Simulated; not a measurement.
# GaH3+ (doublet): one geometry, many settings at scale of all distances = 0.876

What do other methods and options give for GaH3+ (doublet) at this geometry, and how long do they take?

Program: an electronic-structure code, Gaussian basis. Level of theory: the settings change from run to run. These are calculated values, not measurements.

14 further runs of the same task are left out: 1 for a known fault of the program, 12 that didn't finish, 1 set aside as unsound or not needed.

## (1) The system

The geometry derives from a PBE0/def2-TZVP stationary point (not a proven minimum). All distances are scaled together. No spin-orbit coupling is included. The filled d shell of Ga may be among the frozen orbitals whatever the setting's name suggests; the logs give the count.

4 atoms, charge 1, spin multiplicity 2.

Atoms are counted from 1 here; the program's logs count them from 0.

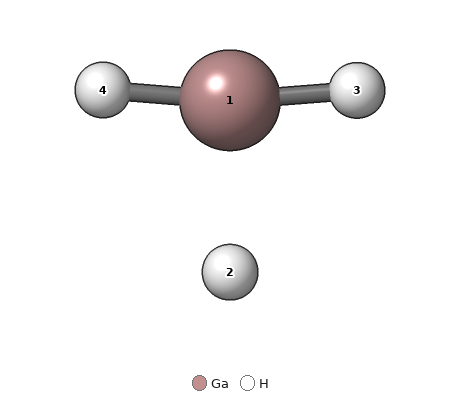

The geometry (gallium pink, hydrogen white); atoms are numbered from 1 in the order of the file.

## (2) BCCD(T) on ROHF/def2-SVPD

in.yaml

```yaml
crystal:
  periodic: [false, false, false]
  atoms:
    - {symbol: Ga, position_ang: [0.000000, 0.022192, 0.000000]}
    - {symbol: H, position_ang: [0.000000, -1.793398, 0.000000]}
    - {symbol: H, position_ang: [0.000000, 0.129156, -1.337801]}
    - {symbol: H, position_ang: [0.000000, 0.129156, 1.337801]}
basis:
  gaussian: {orbitals: def2-SVPD, point_charges: [{charge: 0.50, position_ang: [2.636, 0.069, -0.648]}]}
total_charge: 1
magnetization: {spin_polarized: false, initial_magnetization: 1}
hamiltonian: {pseudopotentials: {relativity: scalar}}
correlation: {method: bccd_t, electrons: outside_noble_gas}
```

On the command line:

```sh
$ dft run in.yaml --threads 1 --pin off --events-out ev --progress --plain --max-ram 2393MiB
```

The log of the run:

```text
Functional definition: HF
  name "HF"
  cite "Fock, Z. Phys. 61, 126 (1930) doi:10.1007/BF01340294"
  parent pbe
  exchange = exact_x
  correlation = 0
607 factors; integrals over basis functions are off by at most 1.1e-3 eV
mean field evaluation 1: about -52769.9880 eV, gradient 8.8e0 eV
mean field evaluation 2: about -52769.9901 eV, gradient 8.8e0 eV
mean field evaluation 4: about -52770.8122 eV, gradient 1.0e0 eV
mean field evaluation 8: about -52770.8164 eV, gradient 6.5e-2 eV
mean field evaluation 16: about -52770.8099 eV, gradient 1.0e0 eV
mean field -52770.81644329 eV, -1939.2917349469 hartree, gradient 1.7e-6 eV, S^2 0.750000; 0 other end points of the search recorded, 0 dependent functions left out
14 core orbitals not correlated: weight in the atoms' cores, before any rotation towards them, 0.993 or more for the frozen orbitals, at most 0.005 for the correlated occupied ones
reference -52770.81644329 eV, -1939.2917349469 hartree; 3, 2 occupied and 45, 46 virtual orbitals, 607 factors
second order -1.47549852 eV of doubles, -0.01845144 eV of singles
cycle   1  -1.82644834 eV  change   -3.3e-1 eV  update   4.5e-2
cycle   2  -1.96352541 eV  change   -1.4e-1 eV  update   1.9e-2
cycle   3  -1.96759853 eV  change   -4.1e-3 eV  update   7.9e-3
cycle   4  -1.96778595 eV  change   -1.9e-4 eV  update   2.6e-3
cycle   5  -1.96769583 eV  change    9.0e-5 eV  update   9.4e-4
cycle   6  -1.96778405 eV  change   -8.8e-5 eV  update   3.2e-4
cycle   7  -1.96791147 eV  change   -1.3e-4 eV  update   1.1e-4
cycle   8  -1.96789656 eV  change    1.5e-5 eV  update   5.0e-5
cycle   9  -1.96788595 eV  change    1.1e-5 eV  update   2.8e-5
cycle  10  -1.96789590 eV  change   -1.0e-5 eV  update   1.2e-5
cycle  11  -1.96789686 eV  change   -9.6e-7 eV  update   4.8e-6
perturbative correction -0.02359291 eV, -0.0008670234 hartree
Total energy: -52772.80793307 eV, -1939.3649208462 hartree
Relativity: scalar
```

Wall time 1.4 s (1 thread of Arm Neoverse V2, shared host).

From the report: correlation -1.9915 eV; largest double amplitude 0.03.

## (3) CISDT/cc-pVDZ

in.yaml

```yaml
crystal:
  periodic: [false, false, false]
  atoms:
    - {symbol: Ga, position_ang: [0.000000, 0.022192, 0.000000]}
    - {symbol: H, position_ang: [0.000000, -1.793398, 0.000000]}
    - {symbol: H, position_ang: [0.000000, 0.129156, -1.337801]}
    - {symbol: H, position_ang: [0.000000, 0.129156, 1.337801]}
basis:
  gaussian: {orbitals: cc-pVDZ}
total_charge: 1
magnetization: {spin_polarized: false, initial_magnetization: 1}
correlation: {active_space: {ras: {orbitals: [2, 1, 25], electrons: 5, max_holes: 3, max_particles: 3}, fixed_orbitals: true}}
scf: {lower_state_search: off}
output: {forces: true}
```

The command is unchanged.

The log of the run:

```text
Functional definition: HF
  name "HF"
  cite "Fock, Z. Phys. 61, 126 (1930) doi:10.1007/BF01340294"
  parent pbe
  exchange = exact_x
  correlation = 0
these checks for a lower state are left out or cut short: starts, cluster_reference, orbital_swaps, neighbouring_geometries, increment
450 factors; integrals over basis functions are off by at most 1.1e-3 eV
mean field evaluation 1: about -52368.7895 eV, gradient 8.5e0 eV
mean field evaluation 2: about -52368.7978 eV, gradient 8.5e0 eV
mean field evaluation 4: about -52369.6046 eV, gradient 6.2e-1 eV
mean field evaluation 8: about -52369.6069 eV, gradient 9.9e-5 eV
mean field -52369.60694558 eV, -1924.5475578555 hartree, gradient 1.8e-6 eV, S^2 0.750000; 0 other end points of the search recorded, 0 dependent functions left out
reference -52369.60694558 eV, -1924.5475578555 hartree; 17, 16 occupied and 25, 26 virtual orbitals, 450 factors
state -52371.48752889 eV, -1924.6166680174 hartree
the calculation of the forces begins
Total energy: -52371.48752889 eV, -1924.6166680174 hartree
Atom 0 at     0.000000     0.022192     0.000000 Å, force     0.000000     0.103159    -0.000000 eV/Å
Atom 1 at     0.000000    -1.793398     0.000000 Å, force    -0.000000    -1.007104     0.000000 eV/Å
Atom 2 at     0.000000     0.129156    -1.337801 Å, force     0.000000     0.451972    -5.127860 eV/Å
Atom 3 at     0.000000     0.129156     1.337801 Å, force    -0.000000     0.451972     5.127860 eV/Å
Dipole moment:     0.000000    -0.197114    -0.000000 e Å
Checks for a lower state left out: starts, cluster_reference, orbital_swaps, neighbouring_geometries, increment
```

It took 1.4 s on 1 thread of Arm Neoverse V2, shared host.

From the report: 26,506 determinants.

## (4) CASCI(1,7)/def2-mTZVP

in.yaml

```yaml
crystal:
  periodic: [false, false, false]
  atoms:
    - {symbol: Ga, position_ang: [0.000000, 0.022192, 0.000000]}
    - {symbol: H, position_ang: [0.000000, -1.793398, 0.000000]}
    - {symbol: H, position_ang: [0.000000, 0.129156, -1.337801]}
    - {symbol: H, position_ang: [0.000000, 0.129156, 1.337801]}
basis:
  gaussian: {orbitals: def2-mTZVP}
total_charge: 1
magnetization: {spin_polarized: false, initial_magnetization: 1}
correlation: {active_space: {window: {electrons: 1, orbitals: 7}, fixed_orbitals: true}}
```

The command is unchanged.

The log of the run:

```text
Functional definition: HF
  name "HF"
  cite "Fock, Z. Phys. 61, 126 (1930) doi:10.1007/BF01340294"
  parent pbe
  exchange = exact_x
  correlation = 0
440 factors; integrals over basis functions are off by at most 6.6e-4 eV
mean field evaluation 1: about -52369.4650 eV, gradient 9.3e0 eV
mean field evaluation 2: about -52369.4662 eV, gradient 9.3e0 eV
mean field evaluation 4: about -52370.3347 eV, gradient 8.3e-1 eV
mean field evaluation 8: about -52370.3375 eV, gradient 2.3e-5 eV
mean field -52370.33750725 eV, -1924.5744055017 hartree, gradient 1.5e-6 eV, S^2 0.750000; 0 other end points of the search recorded, 0 dependent functions left out
reference -52370.33750725 eV, -1924.5744055017 hartree; 17, 16 occupied and 28, 29 virtual orbitals, 440 factors
state -52370.33750725 eV, -1924.5744055017 hartree
Total energy: -52370.33750725 eV, -1924.5744055017 hartree
```

Run time: 0.24 s. Hardware: 1 thread of Arm Neoverse V2, shared host.

From the report: 5 determinants; active occupations 1.00, 0.00, 0.00, 0.00, 0.00, 0.00, 0.00. With so small a space the active step adds no correlation: the energy is the mean field's.

## (5) BCCD on UHF/def2-mTZVP

in.yaml

```yaml
crystal:
  periodic: [false, false, false]
  atoms:
    - {symbol: Ga, position_ang: [0.000000, 0.022192, 0.000000]}
    - {symbol: H, position_ang: [0.000000, -1.793398, 0.000000]}
    - {symbol: H, position_ang: [0.000000, 0.129156, -1.337801]}
    - {symbol: H, position_ang: [0.000000, 0.129156, 1.337801]}
basis:
  gaussian: {orbitals: def2-mTZVP, point_charges: [{charge: 1.00, position_ang: [4.733, 0.206, 0.164]}]}
total_charge: 1
magnetization: {spin_polarized: true, initial_magnetization: 1}
correlation: {method: bccd, electrons: outside_noble_gas, diis_vectors: 2}
```

Launched as before.

The log of the run:

```text
Functional definition: HF
  name "HF"
  cite "Fock, Z. Phys. 61, 126 (1930) doi:10.1007/BF01340294"
  parent pbe
  exchange = exact_x
  correlation = 0
440 factors; integrals over basis functions are off by at most 6.6e-4 eV
mean field evaluation 1: about -52366.4891 eV, gradient 7.7e0 eV
mean field evaluation 2: about -52366.4904 eV, gradient 7.7e0 eV
mean field evaluation 4: about -52367.3250 eV, gradient 9.4e-1 eV
mean field evaluation 8: about -52367.3388 eV, gradient 4.6e-2 eV
mean field evaluation 16: about -52367.3339 eV, gradient 5.1e-1 eV
mean field -52367.33886484 eV, -1924.4642074258 hartree, gradient 2.6e-6 eV, S^2 0.754627; 0 other end points of the search recorded, 0 dependent functions left out
14 core orbitals not correlated: weight in the atoms' cores, before any rotation towards them, 0.994 or more for the frozen orbitals, at most 0.005 for the correlated occupied ones
reference -52367.33886484 eV, -1924.4642074258 hartree; 3, 2 occupied and 28, 29 virtual orbitals, 440 factors
second order -1.11550966 eV of doubles, -0.00000000 eV of singles
cycle   1  -1.37211399 eV  change   -2.6e-1 eV  update   4.2e-2
cycle   2  -1.49040677 eV  change   -1.2e-1 eV  update   1.8e-2
cycle   3  -1.49592343 eV  change   -5.5e-3 eV  update   6.9e-3
cycle   4  -1.49737389 eV  change   -1.5e-3 eV  update   2.4e-3
cycle   5  -1.49793629 eV  change   -5.6e-4 eV  update   1.0e-3
cycle   6  -1.49820733 eV  change   -2.7e-4 eV  update   2.7e-4
cycle   7  -1.49826740 eV  change   -6.0e-5 eV  update   9.0e-5
cycle   8  -1.49829561 eV  change   -2.8e-5 eV  update   3.1e-5
cycle   9  -1.49829746 eV  change   -1.9e-6 eV  update   1.2e-5
cycle  10  -1.49829921 eV  change   -1.7e-6 eV  update   5.7e-6
Total energy: -52368.83716405 eV, -1924.5192689060 hartree
```

Wall time 0.54 s (1 thread of Arm Neoverse V2, shared host).

From the report: ⟨S²⟩ of the determinant 0.755 (pure doublet: 0.75); correlation -1.4983 eV; largest double amplitude 0.04.

## (6) FCI/STO-3G

in.yaml

```yaml
crystal:
  periodic: [false, false, false]
  atoms:
    - {symbol: Ga, position_ang: [0.000000, 0.022192, 0.000000]}
    - {symbol: H, position_ang: [0.000000, -1.793398, 0.000000]}
    - {symbol: H, position_ang: [0.000000, 0.129156, -1.337801]}
    - {symbol: H, position_ang: [0.000000, 0.129156, 1.337801]}
basis:
  gaussian: {orbitals: STO-3G}
total_charge: 1
magnetization: {spin_polarized: false, initial_magnetization: 1}
correlation: {method: fci, electrons: valence}
```

The command is unchanged.

The log of the run:

```text
Functional definition: HF
  name "HF"
  cite "Fock, Z. Phys. 61, 126 (1930) doi:10.1007/BF01340294"
  parent pbe
  exchange = exact_x
  correlation = 0
259 factors; integrals over basis functions are off by at most 4.2e-8 eV
mean field evaluation 1: about -51763.9131 eV, gradient 1.6e1 eV
mean field evaluation 2: about -51763.9122 eV, gradient 1.6e1 eV
mean field evaluation 4: about -51764.8378 eV, gradient 4.1e0 eV
mean field evaluation 8: about -51764.4127 eV, gradient 2.0e0 eV
mean field evaluation 16: about -51765.9984 eV, gradient 1.7e-6 eV
mean field evaluation 32: about -51765.9983 eV, gradient 5.4e-2 eV
mean field evaluation 64: about -51765.6459 eV, gradient 2.3e-1 eV
mean field evaluation 96: about -51765.9978 eV, gradient 1.6e-1 eV
mean field evaluation 128: about -51765.7971 eV, gradient 1.6e-2 eV
mean field -51765.99844469 eV, -1902.3653545885 hartree, gradient 5.1e-6 eV, S^2 0.750000; 20 other end points of the search recorded, 0 dependent functions left out
mean field evaluation 160: about -51765.1492 eV, gradient 2.0e0 eV
mean field evaluation 192: about -51762.2137 eV, gradient 1.0e1 eV
mean field evaluation 224: about -51765.9621 eV, gradient 1.2e0 eV
mean field evaluation 256: about -51766.0354 eV, gradient 2.7e-4 eV
determinant -51765.99844469 eV, -1902.3653545885 hartree, with singles and doubles -51767.71677778 eV, -1902.4285021646 hartree
determinant -51765.79705807 eV, -1902.3579537668 hartree, with singles and doubles -51767.37025325 eV, -1902.4157676232 hartree
determinant -51765.62238278 eV, -1902.3515345683 hartree, with singles and doubles -51767.17595739 eV, -1902.4086273818 hartree
determinant -51765.99844469 eV, -1902.3653545885 hartree, with singles and doubles -51767.74406371 eV, -1902.4295049040 hartree
determinant -51765.79705807 eV, -1902.3579537668 hartree, with singles and doubles -51767.37160646 eV, -1902.4158173528 hartree
determinant -51765.62238278 eV, -1902.3515345683 hartree, with singles and doubles -51767.17717878 eV, -1902.4086722673 hartree
9 core orbitals not correlated: weight in the atoms' cores, before any rotation towards them, 0.999 or more for the frozen orbitals, at most 0.001 for the correlated occupied ones
reference -51765.99844469 eV, -1902.3653545885 hartree; 8, 7 occupied and 4, 5 virtual orbitals, 259 factors
state -51767.80082765 eV, -1902.4315909406 hartree
Total energy: -51767.80082765 eV, -1902.4315909406 hartree
```

Wall time 2.4 s (1 thread of Arm Neoverse V2, shared host).

From the report: 98,244 determinants, symmetry A1.

## (7) CCSD(T) on ROHF/aug-cc-pVDZ

in.yaml, as its differences from that of step 6:

```diff
@@ -8,5 +8,7 @@
 basis:
-  gaussian: {orbitals: STO-3G}
+  gaussian: {orbitals: aug-cc-pVDZ}
 total_charge: 1
 magnetization: {spin_polarized: false, initial_magnetization: 1}
-correlation: {method: fci, electrons: valence}
+correlation: {method: ccsd_t, electrons: outside_noble_gas}
+accuracy: high
+output: {forces: true}
```

Same command.

The log of the run:

```text
Functional definition: HF
  name "HF"
  cite "Fock, Z. Phys. 61, 126 (1930) doi:10.1007/BF01340294"
  parent pbe
  exchange = exact_x
  correlation = 0
1248 factors; integrals over basis functions are off by at most 4.7e-9 eV
mean field evaluation 1: about -52368.7878 eV, gradient 8.9e0 eV
mean field evaluation 2: about -52368.7925 eV, gradient 8.9e0 eV
mean field evaluation 4: about -52369.6345 eV, gradient 7.5e-1 eV
mean field evaluation 8: about -52369.6387 eV, gradient 1.1e-4 eV
mean field evaluation 16: about -52369.6387 eV, gradient 4.1e-8 eV
mean field -52369.63867638 eV, -1924.5487239408 hartree, gradient 4.1e-8 eV, S^2 0.750000; 0 other end points of the search recorded, 0 dependent functions left out
14 core orbitals not correlated: weight in the atoms' cores, before any rotation towards them, 0.996 or more for the frozen orbitals, at most 0.004 for the correlated occupied ones
reference -52369.63867638 eV, -1924.5487239408 hartree; 3, 2 occupied and 46, 47 virtual orbitals, 1248 factors
second order -1.44375808 eV of doubles, -0.01906982 eV of singles
cycle   1  -1.79129674 eV  change   -3.3e-1 eV  update   4.5e-2
cycle   2  -1.93221640 eV  change   -1.4e-1 eV  update   1.9e-2
cycle   3  -1.94054319 eV  change   -8.3e-3 eV  update   7.7e-3
cycle   4  -1.94222730 eV  change   -1.7e-3 eV  update   2.5e-3
cycle   5  -1.94268915 eV  change   -4.6e-4 eV  update   9.2e-4
cycle   6  -1.94280043 eV  change   -1.1e-4 eV  update   3.2e-4
cycle   7  -1.94290378 eV  change   -1.0e-4 eV  update   9.6e-5
cycle   8  -1.94290007 eV  change    3.7e-6 eV  update   2.9e-5
cycle   9  -1.94289083 eV  change    9.2e-6 eV  update   1.0e-5
cycle  10  -1.94289510 eV  change   -4.3e-6 eV  update   3.0e-6
cycle  11  -1.94289593 eV  change   -8.3e-7 eV  update   1.2e-6
cycle  12  -1.94289566 eV  change    2.7e-7 eV  update   4.8e-7
cycle  13  -1.94289530 eV  change    3.6e-7 eV  update   1.7e-7
cycle  14  -1.94289530 eV  change   9.6e-10 eV  update   5.6e-8
cycle  15  -1.94289531 eV  change   -1.2e-8 eV  update   2.4e-8
cycle  16  -1.94289531 eV  change   -1.0e-9 eV  update   1.3e-8
cycle  17  -1.94289531 eV  change  -3.9e-10 eV  update   4.1e-8
cycle  18  -1.94289531 eV  change  -5.5e-10 eV  update   1.1e-8
cycle  19  -1.94289531 eV  change   5.5e-10 eV  update   2.6e-9
cycle  20  -1.94289531 eV  change  -1.8e-10 eV  update  6.7e-10
cycle  21  -1.94289531 eV  change  -1.1e-10 eV  update  1.9e-10
perturbative correction -0.02157810 eV, -0.0007929804 hartree
the calculation of the forces begins
Total energy: -52371.60314979 eV, -1924.6209170071 hartree
Atom 0 at     0.000000     0.022192     0.000000 Å, force    -0.000000     0.162729     0.000000 eV/Å
Atom 1 at     0.000000    -1.793398     0.000000 Å, force    -0.000000    -1.047375    -0.000000 eV/Å
Atom 2 at     0.000000     0.129156    -1.337801 Å, force     0.000000     0.442323    -5.123253 eV/Å
Atom 3 at     0.000000     0.129156     1.337801 Å, force     0.000000     0.442323     5.123253 eV/Å
Dipole moment:    -0.000000    -0.201494    -0.000000 e Å
```

Wall time 12 s (1 thread of Arm Neoverse V2, shared host); peak memory 0.39 GiB.

From the report: correlation -1.9645 eV; T1 0.023; largest double amplitude 0.03.

## (8) All runs side by side

Where basis and cores are those of an earlier FCI/aug-cc-pVDZ run (-52371.6112 eV), and the state is the same kind, the miss against it is given.

```tsv
level	correlated	functions	energy (eV)	from FCI (meV)	time
BCCD(T) on ROHF/def2-SVPD (beside a point charge, relativity set)	outside noble gas	62	-52772.8079		1.4 s
CISDT/cc-pVDZ	outside noble gas	42	-52371.4875		1.4 s
CASCI(1,7)/def2-mTZVP		45	-52370.3375		0.24 s
BCCD on UHF/def2-mTZVP (beside a point charge)	outside noble gas	45	-52368.8372		0.54 s
FCI/STO-3G	valence	21	-51767.8008		2.4 s
CCSD(T) on ROHF/aug-cc-pVDZ	outside noble gas	63	-52371.6031	8.0	12 s
```

## (9) Results

| quantity | value |
| --- | --- |
| runs | 6 |
| quickest | CASCI(1,7)/def2-mTZVP, 0.24 s |
| slowest | CCSD(T) on ROHF/aug-cc-pVDZ, 12 s |

**Reading.** Total energies in different bases, with other cores or another treatment of relativity can't be set against each other. CCSD(T) on ROHF/aug-cc-pVDZ took 48 times as long as CASCI(1,7)/def2-mTZVP; the jobs differ in more than the method.
